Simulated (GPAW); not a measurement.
**Bands by layer and vacuum level of monolayer SnO**

How far below the vacuum do the levels of monolayer SnO lie, and where along the normal do they sit? Spin–orbit coupling is left out of the bands unless a step names it.

Method: DFT, PBEsol, PAW datasets of GPAW, plane waves, scalar-relativistic, in GPAW 26.7.0.

### Step 1. Set-up

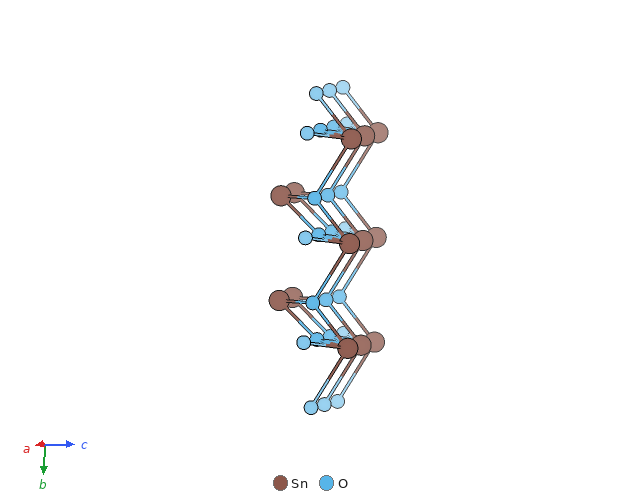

The starting structure, seen from the side, with the c axis across the page (tin brown, oxygen blue). 2×2×1 cells are drawn. Some periodic images of atoms are drawn too.

The cell holds 4 atoms: 2 Sn and 2 O. Cell: a = 3.799 Å, b = 3.799 Å, c = 17.736 Å, α = 90.0°, β = 90.0°, γ = 82.3°. It derives from SnO. How the cell was made: sheets cut from a layered crystal; 1 sheet. Regions: L1, 1 atom (1 Sn); L2, 2 atoms (2 O); L3, 1 atom (1 Sn). Vacuum lies along c.

Structure file:

```cif
data_structure
_symmetry_space_group_name_H-M 'P 1'
_symmetry_Int_Tables_number 1
_cell_length_a 3.7986
_cell_length_b 3.7986
_cell_length_c 17.7355
_cell_angle_alpha 90.000
_cell_angle_beta 90.000
_cell_angle_gamma 82.315
_cell_volume 253.62
loop_
_atom_site_label
_atom_site_type_symbol
_atom_site_fract_x
_atom_site_fract_y
_atom_site_fract_z
_atom_site_occupancy
Sn1 Sn 0.00000 0.00000 0.57712 1
O2 O 0.93000 0.57000 0.50188 1
O3 O 0.57000 0.93000 0.50188 1
Sn4 Sn 0.55900 0.55900 0.42288 1
```

### Step 2. Relaxation

The cut or typed positions aren't at rest, and spectra shift with geometry, so the relaxation comes first.

Contents of run.py:

```python
import json
import numpy as np
from ase import Atoms
from ase.parallel import paropen
from gpaw import GPAW, PW, FermiDirac, Mixer, MixerDif, setup_paths
from ase.constraints import FixAtoms
from ase.optimize import BFGS

setup_paths.insert(0, '.')
atoms = Atoms(['Sn', 'O', 'O', 'Sn'],
              cell=[[3.798631, -0.0, 0.0], [0.507972, 3.764514, 0.0], [0.0, 0.0, 17.73552]],
              scaled_positions=[[0.0, 0.0, 0.57712], [0.93, 0.57, 0.501881], [0.57, 0.93, 0.501881], [0.559, 0.559, 0.42288]],
              pbc=(True, True, True))
params = dict(mode=PW(500),
              xc='PBEsol',
              kpts={'size': (6, 6, 1), 'gamma': True},
              occupations=FermiDirac(0.02),
              nbands=-8,
              maxiter=200,
              txt='gs.txt',
              mixer=Mixer(0.05, 8, 80))
atoms.calc = calc = GPAW(**params)
opt = BFGS(atoms, trajectory='relax.traj', logfile='relax.log')
done = opt.run(fmax=0.03, steps=45)
atoms.get_potential_energy()
ef = calc.get_fermi_level()
nk, ns = len(calc.get_ibz_k_points()), calc.get_number_of_spins()
out = dict(free=atoms.get_potential_energy(force_consistent=True), ef=ef, nel=calc.get_number_of_electrons(), cell=atoms.cell[:], frac=atoms.get_scaled_positions(wrap=False),
           eig=[[calc.get_eigenvalues(k, s) for k in range(nk)] for s in range(ns)], forces=atoms.get_forces(apply_constraint=False), done=bool(done))
out['v'] = calc.get_electrostatic_potential().mean(axis=(0, 1))
with paropen('out.json', 'w') as f:
    json.dump(out, f, default=lambda a: a.tolist())
```

On the command line:

```sh
gpaw-setup -f PBEsol Sn > setup.log
gpaw-setup -f PBEsol O > setup.log
OMP_NUM_THREADS=1 mpirun -n 4 gpaw python run.py > run.log
```

Numbers of over 12 decimals in the logs are rounded to 6 here.

The log of the run:

```text
__  _  _
 | _ |_)|_||  |
 |__||  | ||/\| - 26.7.0

units:  Angstrom and eV
cores:  4
OpenMP: True

Versions:

Paths:

Git-hashes:

OMP_NUM_THREADS: 1

Environment variables:
  GPAW_CPUPY:          False
  GPAW_DEBUG:          False
  GPAW_MPI_BACKEND:    cgpaw
  GPAW_MPI_OPTIONS:    None
  GPAW_NO_C_EXTENSION: False
  GPAW_NO_GPU_MPI:     False
  GPAW_TRACE:          False
  GPAW_USE_GPUS:       False

Input parameters:
  mode=PW(ecut=500.0),
  kpts=MonkhorstPack(size=(6, 6, 1), gamma=True),
  maxiter=200,
  mixer=Pulay(name='pulay', nmaxold=8, beta=0.05, weight=80, sigma=0.015, g_ss=None),
  nbands=-8,
  occupations=Occupations(name='fermi-dirac', width=0.02, fixmagmom=False),
  xc=XC(name='PBEsol')

Diagonalizing LCAO Hamiltonian
Converting LCAO to pw mode

                O
       Sn         O

              Sn

Atoms  # Å, Bohr magnetons
|   | symbol |        x |        y |         z |    initial magnetic moments |
|---|--------|----------|----------|-----------|-----------------------------|
| 0 |     Sn | 0.000000 | 0.000000 | 10.235523 | ( 0.0000,  0.0000,  0.0000) |
| 1 |      O | 3.822271 | 2.145773 |  8.901121 | ( 0.0000,  0.0000,  0.0000) |
| 2 |      O | 2.637634 | 3.500998 |  8.901121 | ( 0.0000,  0.0000,  0.0000) |
| 3 |     Sn | 2.407391 | 2.104363 |  7.499997 | ( 0.0000,  0.0000,  0.0000) |

Unit cell  # Å
| periodic |        x |         y |         z |   lengths |    angles |
|----------|----------|-----------|-----------|-----------|-----------|
|      yes | 3.798631 | -0.000000 |  0.000000 |  3.798631 | 90.000000 |
|      yes | 0.507972 |  3.764514 |  0.000000 |  3.798631 | 90.000000 |
|      yes | 0.000000 |  0.000000 | 17.735520 | 17.735520 | 82.315101 |

Number of symmetries: 1
Symmetry operations  # r_c * U_cc + t_c -> r_c
|   | kind |            matrix            |
|---|------|------------------------------|
| 0 |  E   |  1, 0, 0,  0, 1, 0,  0, 0, 1 |

BZ-sampling:
  Number of BZ points: 36
  Number of IBZ points: 20

  Monkhorst-Pack size: [6, 6, 1]
  Monkhorst-Pack shift: [0.083333, 0.083333, 0.0]

K-points  # in reciprocal-cell coordinates
|     |                                coordinates |     weight |
|-----|--------------------------------------------|------------|
|   0 | (  0.00000000,   0.00000000,   0.00000000) | 0.02777778 |
|   1 | (  0.00000000,   0.16666667,   0.00000000) | 0.05555556 |
|   2 | (  0.00000000,   0.33333333,   0.00000000) | 0.05555556 |
|   3 | (  0.00000000,   0.50000000,   0.00000000) | 0.02777778 |
|   4 | (  0.16666667,  -0.33333333,   0.00000000) | 0.05555556 |
|   5 | (  0.16666667,  -0.16666667,   0.00000000) | 0.05555556 |
|   6 | (  0.16666667,   0.00000000,   0.00000000) | 0.05555556 |
|   7 | (  0.16666667,   0.16666667,   0.00000000) | 0.05555556 |
|   8 | (  0.16666667,   0.33333333,   0.00000000) | 0.05555556 |
|   9 | (  0.16666667,   0.50000000,   0.00000000) | 0.05555556 |
| ... |                                            |            |
|  19 | (  0.50000000,   0.50000000,   0.00000000) | 0.02777778 |

Plane wave coefficients: 6493
Cutoff: 500.0 eV

Spin-components: 1 (collinear spins)
Bands:           28
Projectors:      22
Spin-degeneracy: 2
Datatype:        complex128

  Storage: CPU
  Wave functions: 57_514_240 bytes (14_378_560 per core)
  Projectors: 49_297_920 bytes (12_324_480 per core)

Parallelization:
  kpt:    4
  domain: 1
  band:   1

Density:
  Valence electrons: 40.0
  Components: 1
  Grid points: [20 20 96]
  Charge: 0.0  # |e|

Potential:
  Grid points: [20 20 96]

species:
  Sn:
    name:    Tin
    Z:       50.0
    valence: 14
    core:    36
    charge:  0.0  # [|e|]
    compensation charges:
      type: gauss
      rc: 0.38  # [Å]
      lmax: 2
    cutoffs:
      filter: 2.23  # [Å]
      core: 2.35  # [Å]
    projectors
    | kind |    occ | energy [eV] | rcut [Å] |
    |------|--------|-------------|----------|
    |   5s |  2.000 |     -10.584 |    1.201 |
    |   5p |  2.000 |      -3.711 |    1.270 |
    |   4d | 10.000 |     -25.798 |    1.185 |
    |    s |        |      16.628 |    1.201 |
    |    p |        |      23.501 |    1.270 |
    |    d |        |       1.413 |    1.185 |

    Using partial waves for Sn as LCAO basis

  O:
    name:    Oxygen
    Z:       8.0
    valence: 6
    core:    2
    charge:  0.0  # [|e|]
    compensation charges:
      type: gauss
      rc: 0.21  # [Å]
      lmax: 2
    cutoffs:
      filter: 1.17  # [Å]
      core: 0.83  # [Å]
    projectors
    | kind |    occ | energy [eV] | rcut [Å] |
    |------|--------|-------------|----------|
    |   2s |  2.000 |     -23.808 |    0.688 |
    |   2p |  4.000 |      -8.972 |    0.598 |
    |    s |        |       3.404 |    0.688 |
    |    p |        |      18.239 |    0.598 |
    |    d |        |       0.000 |    0.619 |

    Using partial waves for O as LCAO basis

Reference energy: -339939.740564  # eV

eigensolver:
  PPCG
  Converge bands: occupied
  niter=2

density mixing:
  Pulay-Mixer
  Linear mixing parameters: 0.05
  Old densities: 8
  Fourier metric: weight=80, sigma=0.015

occupation numbers:
  Fermi-Dirac:
    width: 0.0200  # eV

poisson solver:
  ecut: 4000.0  # eV

xc functional:
  name: PBEsol with 2 nearest neighbor stencil

Initialization done in: 2.841 s

convergence criteria:
- Maximum [total energy] change in last 3 cyles: 0.0005 eV / valence electron
- Maximum integral of absolute [dens]ity change: 0.0001 electrons / valence electron
- Maximum integral of absolute [eigenst]ate change: 4e-08 eV^2 / valence electron
maximum number of iterations: 200

SCF iterations
|iter     |     time |      energy | eigst |  dens |
|---------|----------|-------------|-------|-------|
|iter:   1|       0s |  -24.381007 | +0.07 |       |
|iter:   2|       1s |  -22.805620 | -1.15 | -0.97 |
|iter:   3|       2s |  -20.431565 | -0.51 | -1.03 |
|iter:   4|       3s |  -20.401262 | -1.40 | -1.35 |
|iter:   5|       4s |  -20.196422 | -1.97 | -1.33 |
|iter:   6|       5s |  -20.201648 | -2.59 | -1.59 |
|iter:   7|       5s |  -20.143878 | -3.09 | -1.72 |
|iter:   8|       6s |  -20.118146 | -3.10 | -1.93 |
|iter:   9|       7s |  -20.113238 | -3.66 | -2.22 |
|iter:  10|       8s |  -20.110882c| -4.25 | -2.49 |
|iter:  11|       9s |  -20.110355c| -5.03 | -2.68 |
|iter:  12|      10s |  -20.110353c| -4.17 | -2.80 |
|iter:  13|      11s |  -20.110126c| -5.26 | -2.89 |
|iter:  14|      12s |  -20.110117c| -5.46 | -3.24 |
|iter:  15|      13s |  -20.110116c| -7.45c| -3.88 |
|iter:  16|      14s |  -20.110138c| -6.54 | -3.88 |
|iter:  17|      15s |  -20.110129c| -7.35 | -4.16c|
[...]
|iter:   4|     133s |  -23.610909c| -7.22 | -4.10c|
|iter:   5|     134s |  -23.610909c| -7.08 | -4.17c|
|iter:   6|     135s |  -23.610909c| -8.35c| -4.46c|

Converged in 6 steps
SCF loop duration: 4.634 s (0.772 s/step)
Energy contributions relative to reference atoms: (reference = -339939.740564)

Energy contributions:
  Kinetic:          26.854021
  Coulomb:         -25.657997
  Zero:             -0.139510
  External:          0.000000
  Xc:              -24.667423
  Entropy:          -0.000000
  Spinorbit:         0.000000
  ----------------------------
  Free energy:     -23.610909
  Extrapolated:    -23.610909

dipole moment: (-24.465996, -21.386367, 0.003307)  # |e|*Ang

Fermi level: -0.470
Eigenvalues  # (at kpt = [0.000, 0.000, 0.000])
| band index |      eig [eV] | occ [0-2] |
|------------|---------------|-----------|
[...]
|        ... |               |           |
[...]
Gap: 2.515 eV
Transition (v -> c):
  (s=0, k=5, n=19, [0.17, -0.17, 0.00]) -> (s=0, k=10, n=20, [0.33, -0.33, 0.00])
Direct/indirect transitions are different
Direct gap: 2.579 eV
Transition at: (s=0, k=10, n=19, [0.33, -0.33, 0.00])

Forces  # eV/Ang
|        x |        y |        z |
|----------|----------|----------|
[...]
Force computation time: 0.131  # s

                O
       Sn
                   O
              Sn

Atoms  # Å, Bohr magnetons
|   | symbol |        x |        y |         z |    initial magnetic moments |
|---|--------|----------|----------|-----------|-----------------------------|
| 0 |     Sn | 0.060751 | 0.053104 | 10.050039 | ( 0.0000,  0.0000,  0.0000) |
| 1 |      O | 4.114383 | 1.936631 |  8.876996 | ( 0.0000,  0.0000,  0.0000) |
| 2 |      O | 2.469433 | 3.818454 |  8.876996 | ( 0.0000,  0.0000,  0.0000) |
| 3 |     Sn | 2.216715 | 1.937688 |  7.707518 | ( 0.0000,  0.0000,  0.0000) |

Unit cell  # Å
| periodic |        x |         y |         z |   lengths |    angles |
|----------|----------|-----------|-----------|-----------|-----------|
|      yes | 3.798631 | -0.000000 |  0.000000 |  3.798631 | 90.000000 |
|      yes | 0.507972 |  3.764514 |  0.000000 |  3.798631 | 90.000000 |
|      yes | 0.000000 |  0.000000 | 17.735520 | 17.735520 | 82.315101 |

Initialization done in: 0.225 s

convergence criteria:
- Maximum [total energy] change in last 3 cyles: 0.0005 eV / valence electron
- Maximum integral of absolute [dens]ity change: 0.0001 electrons / valence electron
- Maximum integral of absolute [eigenst]ate change: 4e-08 eV^2 / valence electron
maximum number of iterations: 200

SCF iterations
|iter     |     time |      energy | eigst |  dens |
|---------|----------|-------------|-------|-------|
|iter:   1|     136s |  -23.611103c| -4.14 |       |
|iter:   2|     137s |  -23.611095c| -5.98 | -3.53 |
|iter:   3|     137s |  -23.611068c| -5.47 | -3.58 |
|iter:   4|     138s |  -23.611066c| -7.20 | -3.95 |
|iter:   5|     139s |  -23.611063c| -6.57 | -4.04c|
|iter:   6|     140s |  -23.611063c| -7.72c| -4.60c|

Converged in 6 steps
SCF loop duration: 4.636 s (0.773 s/step)
Energy contributions relative to reference atoms: (reference = -339939.740564)

Energy contributions:
  Kinetic:          26.907045
  Coulomb:         -25.700255
  Zero:             -0.139898
  External:          0.000000
  Xc:              -24.677955
  Entropy:          -0.000000
  Spinorbit:         0.000000
  ----------------------------
  Free energy:     -23.611063
  Extrapolated:    -23.611063

dipole moment: (-24.479564, -21.398227, 0.001676)  # |e|*Ang

Fermi level: -0.470
Eigenvalues  # (at kpt = [0.000, 0.000, 0.000])
| band index |      eig [eV] | occ [0-2] |
|------------|---------------|-----------|
[...]
|        ... |               |           |
[...]
Gap: 2.515 eV
Transition (v -> c):
  (s=0, k=5, n=19, [0.17, -0.17, 0.00]) -> (s=0, k=10, n=20, [0.33, -0.33, 0.00])
Direct/indirect transitions are different
Direct gap: 2.579 eV
Transition at: (s=0, k=10, n=19, [0.33, -0.33, 0.00])

Forces  # eV/Ang
|        x |        y |        z |
|----------|----------|----------|
|  0.00236 |  0.00206 | -0.03654 |  # Sn   0
|  0.00215 | -0.01252 |  0.01031 |  # O    1
| -0.01212 |  0.00381 |  0.01031 |  # O    2
| -0.00791 | -0.00692 | -0.00920 |  # Sn   3

Force computation time: 0.132  # s

                O
       Sn
                   O
              Sn

Atoms  # Å, Bohr magnetons
|   | symbol |        x |        y |         z |    initial magnetic moments |
|---|--------|----------|----------|-----------|-----------------------------|
| 0 |     Sn | 0.062953 | 0.055029 | 10.048002 | ( 0.0000,  0.0000,  0.0000) |
| 1 |      O | 4.113444 | 1.935989 |  8.877153 | ( 0.0000,  0.0000,  0.0000) |
| 2 |      O | 2.468671 | 3.817609 |  8.877153 | ( 0.0000,  0.0000,  0.0000) |
| 3 |     Sn | 2.215037 | 1.936222 |  7.707330 | ( 0.0000,  0.0000,  0.0000) |

Unit cell  # Å
| periodic |        x |         y |         z |   lengths |    angles |
|----------|----------|-----------|-----------|-----------|-----------|
|      yes | 3.798631 | -0.000000 |  0.000000 |  3.798631 | 90.000000 |
|      yes | 0.507972 |  3.764514 |  0.000000 |  3.798631 | 90.000000 |
|      yes | 0.000000 |  0.000000 | 17.735520 | 17.735520 | 82.315101 |

Initialization done in: 0.223 s

convergence criteria:
- Maximum [total energy] change in last 3 cyles: 0.0005 eV / valence electron
- Maximum integral of absolute [dens]ity change: 0.0001 electrons / valence electron
- Maximum integral of absolute [eigenst]ate change: 4e-08 eV^2 / valence electron
maximum number of iterations: 200

SCF iterations
|iter     |     time |      energy | eigst |  dens |
|---------|----------|-------------|-------|-------|
|iter:   1|     141s |  -23.611162c| -4.01 |       |
|iter:   2|     142s |  -23.611155c| -5.84 | -3.52 |
|iter:   3|     142s |  -23.611126c| -5.45 | -3.56 |
|iter:   4|     143s |  -23.611124c| -6.93 | -3.94 |
|iter:   5|     144s |  -23.611122c| -6.61 | -4.07c|
|iter:   6|     145s |  -23.611122c| -7.98c| -4.50c|

Converged in 6 steps
SCF loop duration: 5.048 s (0.841 s/step)
Energy contributions relative to reference atoms: (reference = -339939.740564)

Energy contributions:
  Kinetic:          27.013501
  Coulomb:         -25.785279
  Zero:             -0.140552
  External:          0.000000
  Xc:              -24.698792
  Entropy:          -0.000000
  Spinorbit:         0.000000
  ----------------------------
  Free energy:     -23.611122
  Extrapolated:    -23.611122

dipole moment: (-24.474167, -21.393509, -0.000039)  # |e|*Ang

Fermi level: -0.470
Eigenvalues  # (at kpt = [0.000, 0.000, 0.000])
| band index |      eig [eV] | occ [0-2] |
|------------|---------------|-----------|
[...]
|        ... |               |           |
[...]
|         20 |         0.446 |     0.000 |
|         21 |         0.689 |     0.000 |
|         22 |         2.822 |     0.000 |
|         23 |         2.905 |     0.000 |
|         24 |         3.028 |     0.000 |
|         25 |         3.612 |     0.000 |
|         26 |         4.106 |     0.000 |
|         27 |         4.834 |     0.000 |

Gap: 2.514 eV
Transition (v -> c):
  (s=0, k=5, n=19, [0.17, -0.17, 0.00]) -> (s=0, k=10, n=20, [0.33, -0.33, 0.00])
Direct/indirect transitions are different
Direct gap: 2.578 eV
Transition at: (s=0, k=10, n=19, [0.33, -0.33, 0.00])

Forces  # eV/Ang
|        x |        y |        z |
|----------|----------|----------|
| -0.00863 | -0.00754 | -0.00235 |  # Sn   0
|  0.00335 | -0.00584 | -0.00575 |  # O    1
| -0.00534 |  0.00410 | -0.00575 |  # O    2
| -0.00072 | -0.00063 | -0.01112 |  # Sn   3

Force computation time: 0.133  # s

timing:  # [seconds]
  Total:  148.911  # ━━━━━━━━━━━━━━━━━━━━━━━━━━━━━━━━━━━━━━━━━━━━━━━━━━━━━━━━
  Init:     2.490  # ━
  SCF:    139.111  # ━━━━━━━━━━━━━━━━━━━━━━━━━━━━━━━━━━━━━━━━━━━━━━━━━━━━╸
  Forces:   2.477  # ━
  Move:     4.084  # ━╸

Max RSS: 258.359  # MiB
```

Run time: 2.5 min. Hardware: 4 MPI ranks of Intel Xeon Platinum 8488C (Sapphire Rapids), shared host; 10 min of CPU time.

Step by step:

```csv
step,energy less that of the first step (eV),largest force (eV/Å)
1,0.0000,8.8809
2,-1.8428,4.8432
3,-3.1341,2.1807
4,-3.3205,1.5389
5,-3.3748,1.0056
6,-3.4256,0.6362
7,-3.4448,0.7197
8,-3.4654,0.6666
9,-3.4808,0.4931
10,-3.4933,0.2389
11,-3.4981,0.1859
12,-3.4993,0.1104
13,-3.4998,0.0762
14,-3.5002,0.0710
15,-3.5005,0.0825
16,-3.5008,0.0663
17,-3.5009,0.0367
18,-3.5010,0.0117
```

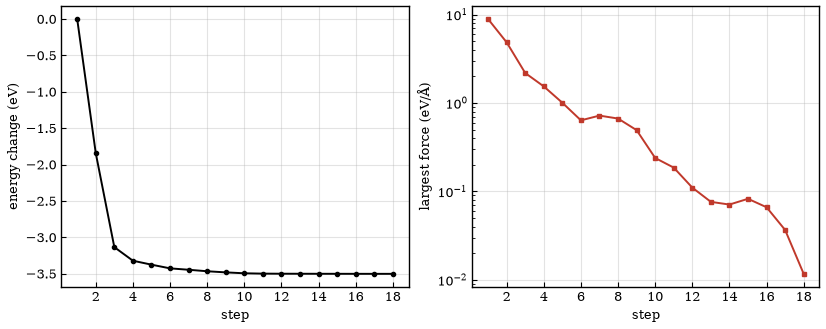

Energy and largest force along the relaxation.

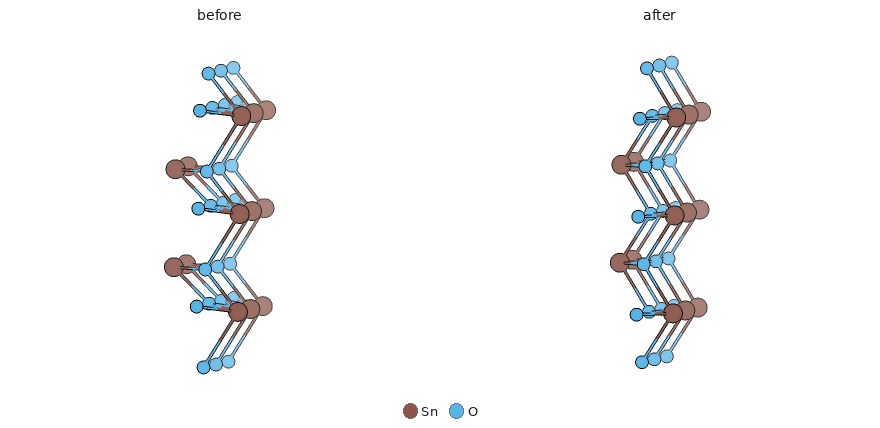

Before and after, at one scale.

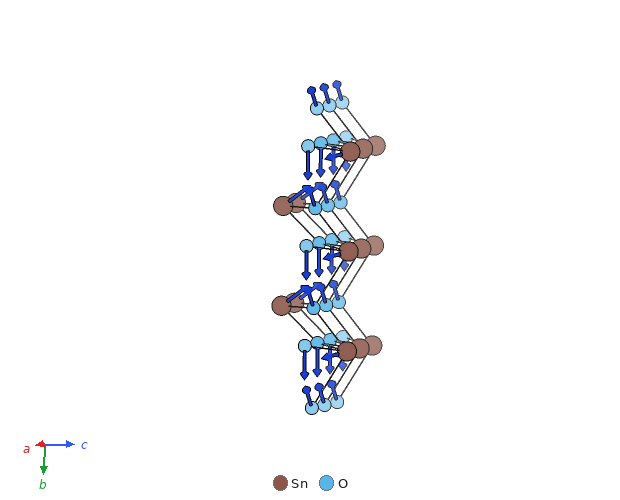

Displacements in the relaxation, exaggerated; the longest in the cell stands for 0.36 Å. 2×2×1 cells are drawn. Some periodic images of atoms are drawn too.

The atoms that moved most (Å):

```csv
atom,dx,dy,dz,length
O2,0.291,-0.210,-0.024,0.360
O3,-0.169,0.317,-0.024,0.360
Sn4,-0.192,-0.168,0.207,0.329
Sn1,0.063,0.055,-0.188,0.205
```

Final coordinates:

```cif
data_structure
_symmetry_space_group_name_H-M 'P 1'
_symmetry_Int_Tables_number 1
_cell_length_a 3.7986
_cell_length_b 3.7986
_cell_length_c 17.7355
_cell_angle_alpha 90.000
_cell_angle_beta 90.000
_cell_angle_gamma 82.315
_cell_volume 253.62
loop_
_atom_site_label
_atom_site_type_symbol
_atom_site_fract_x
_atom_site_fract_y
_atom_site_fract_z
_atom_site_occupancy
Sn1 Sn 0.01462 0.01462 0.56655 1
O2 O 0.01410 0.51427 0.50053 1
O3 O 0.51427 0.01410 0.50053 1
Sn4 Sn 0.51434 0.51434 0.43457 1
```

This step gave:

```
free energy                                                         : -23.61 eV
Fermi energy                                                        : -0.4701 eV
gap on the k-mesh                                                   : 2.514 eV
ionisation potential, upper face                                    : 5.415 eV
upper vacuum level less the lowest empty level (Kohn–Sham affinity) : 2.901 eV
ionisation potential, lower face                                    : 5.415 eV
```

The relaxation ends 875 meV an atom lower, with a reported largest force of 0.012 eV/Å.

(Continued in part 2 of 2.)

[Logs are printed without paths, hosts, clocks, repeated set-up lines and the standing remarks that a program may print on its own settings, such as how far it seeks lower states.]

[Hosts, paths, dates, database ids (printed as entryN), source tags and the programs' standing remarks are cut or masked in the printed files.]

[Maps of the electrostatic potential energy from the unnamed code leave out the sawtooth potential of an applied field or a dipole correction, so their vacuum need not be flat; work functions include it.]
